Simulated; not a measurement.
**NbN: 5 runs along one coordinate**

System: NbN (Fm-3m, 2 atoms in the cell).
Method: DFT PBE, scalar-relativistic, plane waves, PAW, PAW set soft_1, no spin polarisation.

The 5 runs differ only in the geometry, by an even scaling of the cell at fixed fractional positions. The structure derives from an entry of the Crystallography Open Database.

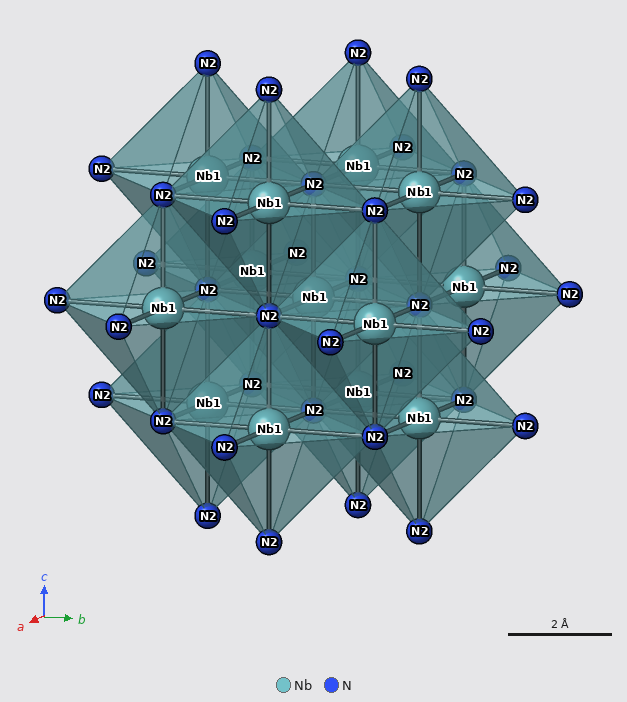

Figure 1. The structure of run 3 (polyhedral view of the cell 4 times as large as that of the calculation, set on its symmetry axes, seen slightly off an axis; polyhedra are completed across the faces of the cell; atoms are numbered from 1 in the order of the input).

## Input of run 3
```yaml
crystal:
  lattice:
    - [0.0, 2.2397725109, 2.2397725109]
    - [2.2397725109, 0.0, 2.2397725109]
    - [2.2397725109, 2.2397725109, 0.0]
  atoms:
    - { symbol: Nb, position: [0.5, 0.5, 0.5] }
    - { symbol: "N", position: [0.0, 0.0, 0.0] }
basis:
  ecutwfc: 520.0
kpoints:
  mp_grid: { grid: [20, 20, 20] }
hamiltonian:
  xc: pbe
  pseudopotentials: { kind: paw, paw: { folder: soft_1 } }
scf:
  occupations: { method: gaussian, width: 0.15 }
output:
  forces: true
  stress: true
  eigenvalues: true
```

Command:
```bash
dft run input.yaml --threads 1 --pin off --max-ram 2048MiB --backend cpu --events-out ev --progress --plain --runs-dir out
```

Lattice vectors (Å) and fractional positions of run 3:
```
   0.000000    2.239773    2.239773
   2.239773    0.000000    2.239773
   2.239773    2.239773    0.000000
Nb  0.500000  0.500000  0.500000
N   0.000000  0.000000  0.000000
```

Run 2 differs from it as follows:
```diff
-    - [0.0, 2.2397725109, 2.2397725109]
-    - [2.2397725109, 0.0, 2.2397725109]
-    - [2.2397725109, 2.2397725109, 0.0]
+    - [0.0, 2.1808250952, 2.1808250952]
+    - [2.1808250952, 0.0, 2.1808250952]
+    - [2.1808250952, 2.1808250952, 0.0]
```

## Results, with one run withheld

| run | volume per atom (Å³) | free energy per atom, from the lowest run given (meV) | pressure (GPa) |
| --- | --- | --- | --- |
| 1 | 9.940 | 61.36 | 30.72 |
| 2 | 10.372 | ? | ? |
| 3 | 11.236 | 0.00 | −11.05 |
| 4 | 11.668 | 42.19 | −19.92 |
| 5 | 12.101 | 106.03 | −27.05 |

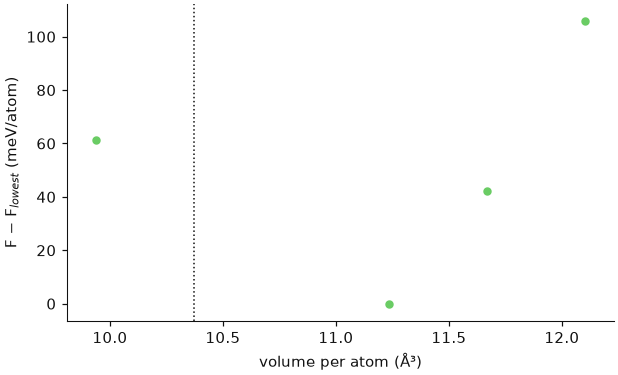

Figure 2. Free energy per atom of the runs given; the dotted line marks run 2.

Estimate the energy of run 2 from the others.

A quadratic polynomial in V^(−2/3) (the Birch–Murnaghan form), fitted to the 4 runs given, misses them by at most 0.20 meV per atom. With x = V^(−2/3) − 0.19994 Å⁻², it reads F = −3.1187 − 5069 x + 5.5025e+05 x² (meV per atom). At run 2 it gives 3.18 meV per atom, and the run itself gives 2.31. The slope of the fit gives a pressure −dF/dV of 13.62 GPa there, and the run prints 13.69 GPa. The two needn't agree exactly: the fit is approximate, and the printed stress is taken on a finite basis. The fit has its minimum at 10.810 Å³ per atom, where V d²F/dV² gives 303 GPa: the bulk modulus at this level, since symmetry fixes the shape and the positions. So low a polynomial doesn't follow these energies more closely.

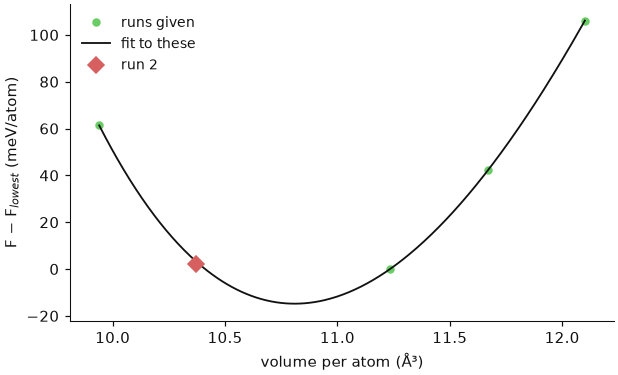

Figure 3. The fit and the withheld run.

## Output, shortened to warnings, some set-up lines, iterations and results (run 2)
```
Basis set: ecut = 520 eV, 537 PW (Γ), exchange–correlation on 48×48×48 points (8 copies of the dense FFT grid, shifted against one another)
Symmetry: 48 space group operations
k-points: 256 of 8000
Initial density: superposition of atomic densities (chi_scale 0.1, normalization cell, long waves kept (reshape's long-wave potential 0.00 eV rms))
[...]
SCF iter   1: F=—  HF=-4939.102865 eV  |F-HF|=—  |Δ(HF+E_count)|=         —  Δρ=1.14e-1  dr2=3.53e0  ethr=3.10e-3  ⟨swp⟩=5.0  Hψ=36646  notcnv=0  defer=28
SCF iter   2: F=—  HF=-4938.690443 eV  |F-HF|=—  |Δ(HF+E_count)|=   4.12e-1  Δρ=8.29e-2  dr2=1.91e0  ethr=3.10e-3  ⟨swp⟩=2.0  Hψ=7611  notcnv=0  defer=709
SCF iter   3: F=—  HF=-4938.228987 eV  |F-HF|=—  |Δ(HF+E_count)|=   4.61e-1  Δρ=1.55e-2  dr2=6.57e-2  ethr=3.10e-3  ⟨swp⟩=2.5  Hψ=6198  notcnv=0  defer=709
SCF iter   4: F=—  HF=-4938.215141 eV  |F-HF|=—  |Δ(HF+E_count)|=   1.38e-2  Δρ=7.71e-4  dr2=1.30e-4  ethr=3.65e-4  ⟨swp⟩=1.3  Hψ=6171  notcnv=0  defer=710
SCF iter   5: F=—  HF=-4938.215162 eV  |F-HF|=—  |Δ(HF+E_count)|=   2.19e-5  Δρ=1.27e-4  dr2=1.64e-6  ethr=7.23e-7  ⟨swp⟩=2.4  Hψ=5447  notcnv=0  defer=710
SCF iter   6: F=—  HF=-4938.215163 eV  |F-HF|=—  |Δ(HF+E_count)|=   4.35e-7  Δρ=1.92e-5  dr2=7.50e-8  ethr=5.56e-10  ⟨swp⟩=9.1  Hψ=22754  notcnv=0
SCF iter   7: F=-4938.215163 eV  HF=-4938.215163 eV  |F-HF|=6.29e-9  |Δ(HF+E_count)|=   1.37e-8  Δρ=5.15e-6  dr2=7.08e-9  ethr=4.16e-10  ⟨swp⟩=2.3  Hψ=12458  notcnv=0
SCF 1 converged in 7 iterations: F = -4938.215163 eV  dr2 = 7.08e-9
SCF converged after 7 iterations
Free energy (F): -4938.215163 eV
Harris-Foulkes:  -4938.215163 eV  (|F-HF|=6.29e-9)
Internal energy: -4938.204796 eV  (E = F + TS)
E sigma→0 (E₀):  -4938.209980 eV
Entropy (-TS):   -0.010367 eV (-5.183 meV/atom)
Fermi energy:    21.100916 eV
--- Per-component energies (eV) ---
  E_band       = -1.496452
  E_kinetic    = 506.764047
  E_local      = -647.903439  (includes V_loc(G=0)·N_el)
  E_nonlocal   = 128.393882
  E_hartree    = 213.705530
  E_xc         = -227.271535
  E_vxc        = -278.927513  (∫ρ·V_xc dr)
  E_paw        = -3209.798371  (= ΣΔE_a)
  E_vpaw       = -137.235514  (= ΣTr[D̂ρ^β])
  E_aug_tail   = -0.000010  (compensation charges beyond the density's cutoff)
  E_ewald      = -1702.094900
  E_smearing   = -0.010367  (= −TS)
  E_closure    = 0.000000  (closes the sum)
  Σ components = -4938.215163   (vs F -4938.215163, Δ=0.00e0)
--- Forces (eV/Å), atoms counted from 1 ---
  atom   1  Nb     0.00000000    -0.00000000     0.00000000
  atom   2  N     -0.00000000     0.00000000     0.00000000
  max |Σ_I F_I| component: 3.37e-29 eV/Å
--- Stress (GPa, compression-positive) ---
       13.691320       0.000000      -0.000000
       -0.000000      13.691320       0.000000
        0.000000       0.000000      13.691320
  P = ⅓ Tr σ = 13.6913 GPa (136.913 kbar)
```

Timing: 5 timed runs behind this (PBE single point; inputs of 2 atoms) needed 13 s of wall time each, on one thread of Arm Neoverse N1. The hosts were shared, and the program was a development build.
